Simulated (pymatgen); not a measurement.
# MnF₂: X-ray and neutron lines compared

MnF₂ in the orthorhombic space group Pbcn; a = 4.938 Å, b = 5.807 Å and c = 5.362 Å (computed by DFT). Both patterns were computed from this one structure by kinematic theory, for Co Kα₁ radiation (1.7890 Å) and neutrons of 1.5402 Å (nuclear scattering alone). The axis d doesn’t depend on the wavelength, so lines of the same planes stand at the same place.

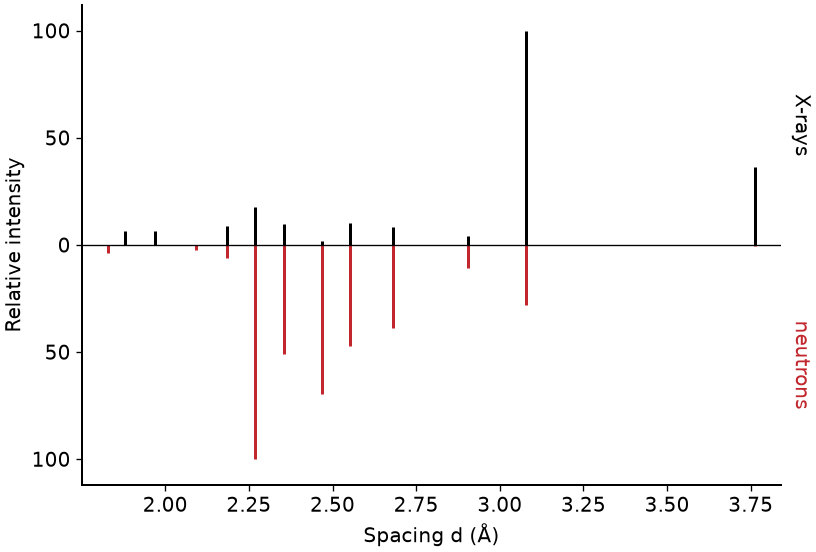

In the range that both cover, (111) (d = 3.079 Å) is the strongest line with X-rays and (121) (d = 2.268 Å) with neutrons. (121) goes from 18 % with X-rays to 100 % with neutrons. (111) goes from 100 % with X-rays to 28 % with neutrons. X-rays scatter from electrons, so Mn with 25 of them outweighs F with 9, and the atoms' scattering falls off towards small d. Neutrons scatter from nuclei, without such a fall-off, and with scattering lengths that have nothing to do with the number of electrons: −3.7 fm for Mn and 5.7 fm for F. The negative sign of Mn means a phase opposite to that of the other nuclei. The X-ray pattern was computed with B factors of 1.0 to 1.3 Å², the neutron pattern with a B factor of 0.8 Å². Both patterns are scaled to their strongest line in the range shown; lines under about 0.5 % are missing. The run says nothing on whether this crystal structure is the stable one.

Wall times of the underlying runs (pymatgen, MnF2), all on 1 thread of Arm Neoverse V1, shared host:

| run | wall time |
| --- | --- |
| X-ray powder pattern | 1.5 s |
| neutron powder pattern | 1.5 s |
